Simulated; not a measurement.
# MgSiH₂ (singlet): correlated methods under varied settings at distance Si1–H3 = 1.714 Å

Aim: run MgSiH₂ (singlet) at one geometry under a spread of methods and options, and see what each costs and gives.

Method: the settings change from run to run; program: unnamed code, Gaussian basis.

38 further runs of the same task are left out: 16 for a known fault of the program, 18 that didn't finish, 4 set aside as unsound or not needed. Runs told in other sessions of the task aren't counted.

### 1 What is computed

The geometry derives from a PBE0/def2-TZVP stationary point (not a proven minimum). One bond is set to the value named and the two fragments are kept rigid.

4 atoms, charge 0, spin multiplicity 1.

Atoms are counted from 1 here; the program's logs count them from 0.

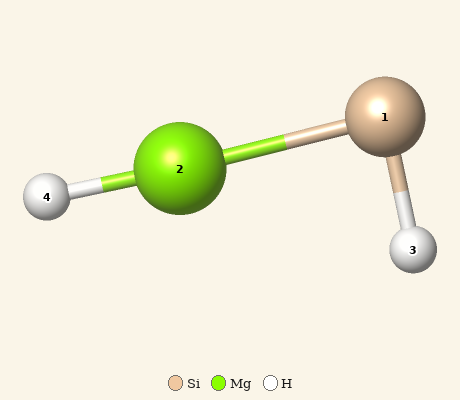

The structure; silicon light orange, magnesium green, hydrogen white; atoms are numbered from 1 in the order of the file.

Coordinates:

```xyz
4

Si    0.0000   -0.0791    1.2737
Mg    0.0000    0.0227   -1.3953
H     0.0000    1.6349    1.2682
H     0.0000    0.0237   -3.1139
```

### 2 CCSD/cc-pVTZ

The input, in.yaml:

```yaml
crystal:
  periodic: [false, false, false]
  atoms:
    - {symbol: Si, position_ang: [0.000000, -0.079126, 1.273689]}
    - {symbol: Mg, position_ang: [0.000000, 0.022651, -1.395263]}
    - {symbol: H, position_ang: [0.000000, 1.634865, 1.268215]}
    - {symbol: H, position_ang: [0.000000, 0.023733, -3.113878]}
basis:
  gaussian: {orbitals: cc-pVTZ}
magnetization: {spin_polarized: false}
hamiltonian: {xc: {name: PBE0}}
correlation: {method: ccsd, electrons: outside_noble_gas, diis_vectors: 2}
scf: {lower_state_search: light}
output: {forces: true}
```

Launch:

```
$ dft run in.yaml --threads 1 --pin off --events-out ev --progress --plain --max-ram 2393MiB
```

Output:

```text
Functional definition: PBE0
  name "PBE0"
  cite "Adamo & Barone, J. Chem. Phys. 110, 6158 (1999) doi:10.1063/1.478522"
  cite "Perdew, Burke & Ernzerhof, Phys. Rev. Lett. 77, 3865 (1996) doi:10.1103/PhysRevLett.77.3865"
  parent pbe
  parameter a = 0.25
  parameter kappa = 0.804
  parameter beta = 0.06672455060314922
  exchange = (1 - a)*pbe_x(kappa = kappa, mu = beta*pi^2/3) + a*exact_x
  correlation = pbe_c(beta = beta)
554 factors; integrals over basis functions are off by at most 1.1e-3 eV
mean field evaluation 1: about -13345.1019 eV, gradient 1.2e1 eV
mean field evaluation 2: about -13345.1010 eV, gradient 1.2e1 eV
mean field evaluation 4: about -13345.8051 eV, gradient 1.3e0 eV
mean field evaluation 8: about -13345.8130 eV, gradient 1.9e-2 eV
mean field evaluation 16: about -13345.8130 eV, gradient 2.4e-6 eV
mean field -13345.81303818 eV, -490.4495830361 hartree, gradient 2.4e-6 eV, S^2 0.000000; 0 other end points of the search recorded, 0 dependent functions left out; unrestricted orbitals would lower it
10 core orbitals not correlated: weight in the atoms' cores, before any rotation towards them, 1.000 or more for the frozen orbitals, at most 0.000 for the correlated occupied ones
reference -13323.04469793 eV, -489.6128619647 hartree; 4, 4 occupied and 82, 82 virtual orbitals, 554 factors
second order -4.04477057 eV of doubles, -0.12717017 eV of singles
cycle   1  -4.72781931 eV  change   -5.6e-1 eV  update   7.3e-2
cycle   2  -4.99001126 eV  change   -2.6e-1 eV  update   3.1e-2
cycle   3  -5.02138388 eV  change   -3.1e-2 eV  update   1.3e-2
cycle   4  -5.03245468 eV  change   -1.1e-2 eV  update   7.0e-3
cycle   5  -5.03341469 eV  change   -9.6e-4 eV  update   4.1e-3
cycle   6  -5.03128443 eV  change    2.1e-3 eV  update   2.1e-3
cycle   7  -5.02957400 eV  change    1.7e-3 eV  update   1.2e-3
cycle   8  -5.02887297 eV  change    7.0e-4 eV  update   6.1e-4
cycle   9  -5.02856595 eV  change    3.1e-4 eV  update   3.1e-4
cycle  10  -5.02842355 eV  change    1.4e-4 eV  update   1.7e-4
cycle  11  -5.02834547 eV  change    7.8e-5 eV  update   1.0e-4
cycle  12  -5.02830397 eV  change    4.2e-5 eV  update   7.0e-5
cycle  13  -5.02827064 eV  change    3.3e-5 eV  update   5.0e-5
cycle  14  -5.02825221 eV  change    1.8e-5 eV  update   3.4e-5
cycle  15  -5.02824808 eV  change    4.1e-6 eV  update   2.1e-5
cycle  16  -5.02824911 eV  change   -1.0e-6 eV  update   1.2e-5
cycle  17  -5.02825158 eV  change   -2.5e-6 eV  update   6.7e-6
cycle  18  -5.02825391 eV  change   -2.3e-6 eV  update   3.9e-6
cycle  19  -5.02825568 eV  change   -1.8e-6 eV  update   2.6e-6
cycle  20  -5.02825665 eV  change   -9.7e-7 eV  update   1.8e-6
cycle  21  -5.02825722 eV  change   -5.7e-7 eV  update   1.3e-6
the calculation of the forces begins
Total energy: -13328.07295514 eV, -489.7976470092 hartree
Atom 0 at     0.000000    -0.079126     1.273689 Å, force     0.000000     1.739400     0.041692 eV/Å
Atom 1 at     0.000000     0.022651    -1.395263 Å, force     0.000000     0.024495     0.014459 eV/Å
Atom 2 at     0.000000     1.634865     1.268215 Å, force    -0.000000    -1.768950    -0.045662 eV/Å
Atom 3 at     0.000000     0.023733    -3.113878 Å, force    -0.000000     0.005055    -0.010490 eV/Å
Dipole moment:    -0.000000    -0.067870    -0.014844 e Å
```

Run time: 10 s. Hardware: 1 thread of Arm Neoverse V1, shared host; peak memory 0.3 GiB.

From the report: correlation -5.0283 eV; T1 0.017; largest double amplitude 0.09. The orbitals are Kohn-Sham ones, so correlation energy and T1 don't compare with those on Hartree-Fock orbitals.

### 3 MP2 on RHF/6-31G

in.yaml: that of step 2 with these lines changed.

```diff
@@ -8,7 +8,4 @@
 basis:
-  gaussian: {orbitals: cc-pVTZ}
+  gaussian: {orbitals: 6-31G}
 magnetization: {spin_polarized: false}
-hamiltonian: {xc: {name: PBE0}}
-correlation: {method: ccsd, electrons: outside_noble_gas, diis_vectors: 2}
-scf: {lower_state_search: light}
-output: {forces: true}
+correlation: {method: mp2, electrons: outside_noble_gas}
```

Same command.

Output:

```text
Functional definition: HF
  name "HF"
  cite "Fock, Z. Phys. 61, 126 (1930) doi:10.1007/BF01340294"
  parent pbe
  exchange = exact_x
  correlation = 0
336 factors; integrals over basis functions are off by at most 2.2e-4 eV
mean field evaluation 1: about -13320.6933 eV, gradient 8.1e0 eV
mean field evaluation 2: about -13320.7254 eV, gradient 8.2e0 eV
mean field evaluation 4: about -13321.3793 eV, gradient 7.4e-1 eV
mean field evaluation 8: about -13321.3876 eV, gradient 9.8e-4 eV
mean field evaluation 16: about -13318.7202 eV, gradient 8.1e-6 eV
mean field -13321.38760432 eV, -489.5519648978 hartree, gradient 2.2e-6 eV, S^2 0.000000; 2 other end points of the search recorded, 0 dependent functions left out; unrestricted orbitals would lower it
10 core orbitals not correlated: weight in the atoms' cores, before any rotation towards them, 1.000 or more for the frozen orbitals, at most 0.000 for the correlated occupied ones
reference -13321.38760432 eV, -489.5519648978 hartree; 4, 4 occupied and 16, 16 virtual orbitals, 336 factors
second order -1.63506100 eV of doubles, -0.00000000 eV of singles
Total energy: -13323.02266532 eV, -489.6120522813 hartree
```

Run time: 0.3 s. Hardware: 1 thread of Arm Neoverse V1, shared host.

### 4 NEVPT4(SD)(2,6)/6-31G

in.yaml: that of step 3 with these lines changed.

```diff
@@ -8,4 +8,4 @@
 basis:
-  gaussian: {orbitals: 6-31G}
-magnetization: {spin_polarized: false}
-correlation: {method: mp2, electrons: outside_noble_gas}
+  gaussian: {orbitals: 6-31G, fitting: {mean_field: def2-universal-jkfit}}
+correlation: {method: fic_nevpt4_sd, electrons: outside_noble_gas, active_space: {window: {electrons: 2, orbitals: 6}}}
+scf: {lower_state_search: light}
```

The command is unchanged.

Output:

```text
Functional definition: HF
  name "HF"
  cite "Fock, Z. Phys. 61, 126 (1930) doi:10.1007/BF01340294"
  parent pbe
  exchange = exact_x
  correlation = 0
276 factors; integrals over basis functions are off by at most 1.2e-1 eV
mean field evaluation 1: about -13320.7367 eV, gradient 8.1e0 eV
mean field evaluation 2: about -13321.3152 eV, gradient 2.6e0 eV
mean field evaluation 4: about -13321.3874 eV, gradient 2.1e-1 eV
mean field evaluation 8: about -13317.6734 eV, gradient 1.1e1 eV
mean field evaluation 16: about -13321.3868 eV, gradient 4.3e-1 eV
mean field -13321.38819949 eV, -489.5519867701 hartree, gradient 6.2e-7 eV, S^2 0.000000; 2 other end points of the search recorded, 0 dependent functions left out; unrestricted orbitals would lower it
reference -13321.38819949 eV, -489.5519867701 hartree; 14, 14 occupied and 16, 16 virtual orbitals, 276 factors
state -13321.98000357 eV, -489.5737351689 hartree
state -13321.98000357 eV, -489.5737351689 hartree; corrected -13323.64174997 eV, -489.6348032228 hartree
state -13321.89179210 eV, -489.5704934572 hartree
state -13321.89179210 eV, -489.5704934572 hartree; corrected -13323.63059197 eV, -489.6343931737 hartree
state -13321.98000357 eV, -489.5737351689 hartree; corrected -13323.64174997 eV, -489.6348032228 hartree
WARN: 1 active orbitals are nearly empty or full. The corrections depend on them more than the energy does, and are more stable in an active space without them
Total energy: -13323.64174997 eV, -489.6348032228 hartree
```

It took 3.3 s on 1 thread of Arm Neoverse V1, shared host.

From the report: 26 determinants; active occupations 1.95, 0.04, 0.00, 0.00, 0.00, 0.00. The report marks this result as in doubt.

### 5 CCSD(T)/cc-pVDZ

The input, in.yaml:

```yaml
crystal:
  periodic: [false, false, false]
  atoms:
    - {symbol: Si, position_ang: [0.000000, -0.079126, 1.273689]}
    - {symbol: Mg, position_ang: [0.000000, 0.022651, -1.395263]}
    - {symbol: H, position_ang: [0.000000, 1.634865, 1.268215]}
    - {symbol: H, position_ang: [0.000000, 0.023733, -3.113878]}
basis:
  gaussian: {orbitals: cc-pVDZ, point_charges: [{charge: 1.00, position_ang: [2.876, 0.402, 0.176]}]}
magnetization: {spin_polarized: true, initial_magnetization: 0}
hamiltonian: {xc: {name: r2SCAN}}
correlation: {method: ccsd_t, electrons: outside_noble_gas}
```

The command is unchanged.

Output:

```text
Functional definition: r2SCAN
  name "r2SCAN"
  cite "Furness, Kaplan, Ning, Perdew & Sun, J. Phys. Chem. Lett. 11, 8208 (2020) doi:10.1021/acs.jpclett.0c02405"
  cite "Furness, Kaplan, Ning, Perdew & Sun, J. Phys. Chem. Lett. 11, 9248 (2020) doi:10.1021/acs.jpclett.0c03077"
  parent r2scan
  parameter k0 = 0.174
  parameter k1 = 0.065
  parameter a1 = 4.9479
  exchange = r2scan_x(k0 = k0, k1 = k1, a1 = a1)
  correlation = r2scan_c
435 factors; integrals over basis functions are off by at most 1.7e-3 eV
mean field evaluation 1: about -13348.8428 eV, gradient 9.6e0 eV
mean field evaluation 2: about -13348.8374 eV, gradient 9.6e0 eV
mean field evaluation 4: about -13349.0218 eV, gradient 7.9e0 eV
mean field evaluation 8: about -13349.9400 eV, gradient 4.4e-1 eV
mean field evaluation 16: about -13349.9452 eV, gradient 3.1e-4 eV
mean field evaluation 32: about -13350.4619 eV, gradient 9.7e-6 eV
mean field evaluation 64: about -13350.3734 eV, gradient 2.0e0 eV
mean field -13350.46194621 eV, -490.6204272553 hartree, gradient 9.7e-6 eV, S^2 0.931411; 8 other end points of the search recorded, 0 dependent functions left out
10 core orbitals not correlated: weight in the atoms' cores, before any rotation towards them, 1.000 or more for the frozen orbitals, at most 0.000 for the correlated occupied ones
reference -13323.03932213 eV, -489.6126644080 hartree; 4, 4 occupied and 32, 32 virtual orbitals, 435 factors
second order -3.01617542 eV of doubles, -0.17268743 eV of singles
cycle   1  -3.71497616 eV  change   -5.3e-1 eV  update   7.2e-2
cycle   2  -3.93589237 eV  change   -2.2e-1 eV  update   3.4e-2
cycle   3  -3.99181114 eV  change   -5.6e-2 eV  update   1.8e-2
cycle   4  -4.00334296 eV  change   -1.2e-2 eV  update   1.2e-2
cycle   5  -4.00825181 eV  change   -4.9e-3 eV  update   7.3e-3
cycle   6  -4.01028543 eV  change   -2.0e-3 eV  update   4.2e-3
cycle   7  -4.01123307 eV  change   -9.5e-4 eV  update   2.0e-3
cycle   8  -4.01191490 eV  change   -6.8e-4 eV  update   1.1e-3
cycle   9  -4.01196487 eV  change   -5.0e-5 eV  update   8.0e-4
cycle  10  -4.01187300 eV  change    9.2e-5 eV  update   6.6e-4
cycle  11  -4.01201759 eV  change   -1.4e-4 eV  update   5.3e-4
cycle  12  -4.01207320 eV  change   -5.6e-5 eV  update   3.1e-4
cycle  13  -4.01211435 eV  change   -4.1e-5 eV  update   1.5e-4
cycle  14  -4.01204463 eV  change    7.0e-5 eV  update   7.5e-5
cycle  15  -4.01200068 eV  change    4.4e-5 eV  update   4.5e-5
cycle  16  -4.01199223 eV  change    8.5e-6 eV  update   2.7e-5
cycle  17  -4.01199404 eV  change   -1.8e-6 eV  update   1.9e-5
cycle  18  -4.01199612 eV  change   -2.1e-6 eV  update   1.2e-5
cycle  19  -4.01199117 eV  change    5.0e-6 eV  update   8.7e-6
cycle  20  -4.01198706 eV  change    4.1e-6 eV  update   6.7e-6
perturbative correction -0.12854328 eV, -0.0047238783 hartree
WARN: the results are in doubt because among natural orbitals full CI differs from the method by +0.217 eV
Total energy: -13327.17985246 eV, -489.7648260911 hartree
In doubt: among natural orbitals full CI differs from the method by +0.217 eV
```

Run time: 17 s. Hardware: 1 thread of Arm Neoverse V1, shared host.

From the report: ⟨S²⟩ of the determinant 0.931 (pure singlet: 0.00); correlation -4.1405 eV; T1 0.035; largest double amplitude 0.09. The determinant of CCSD(T) (⟨S²⟩ 0.93) is far from a pure spin state, so its energy mixes those of several spin states; high orders of coupled cluster remove much of that, low ones don't. The orbitals are Kohn-Sham ones, so correlation energy and T1 don't compare with those on Hartree-Fock orbitals. The program marks this result as in doubt; its last lines say why.

### 6 All runs side by side

Where basis and cores are those of an earlier FCI/6-31G run (-13323.8150 eV), and the records show the same count of frozen orbitals and kind of state, the miss against it is given; a blank cell means that this couldn't be shown. † marks a result that the program doubts.

| level | correlated | functions | energy (eV) | from FCI (meV) | time |
| --- | --- | --- | --- | --- | --- |
| CCSD/cc-pVTZ (on PBE0 orbitals) | outside noble gas | 96 | -13328.0730 |  | 10 s |
| MP2 on RHF/6-31G | outside noble gas | 30 | -13323.0227 | 792.3 | 0.3 s |
| NEVPT4(SD)(2,6)/6-31G † | outside noble gas | 30 | -13323.6417 | 173.2 | 3.3 s |
| CCSD(T)/cc-pVDZ (beside a point charge, on r2SCAN orbitals) † | outside noble gas | 46 | -13327.1799 |  | 17 s |

### 7 Summary of results

```
quantity                                                                value
    runs                                                                    4
quickest                                              MP2 on RHF/6-31G, 0.3 s
 slowest  CCSD(T)/cc-pVDZ (beside a point charge, on r2SCAN orbitals) †, 17 s
```

**Reading.** Total energies in different bases, with other cores or another treatment of relativity can't be set against each other. CCSD(T)/cc-pVDZ (beside a point charge, on r2SCAN orbitals) † took 57 times as long as MP2 on RHF/6-31G; the jobs differ in more than the method. Among the correlated runs with a miss given, it spans +173 to +792 meV.
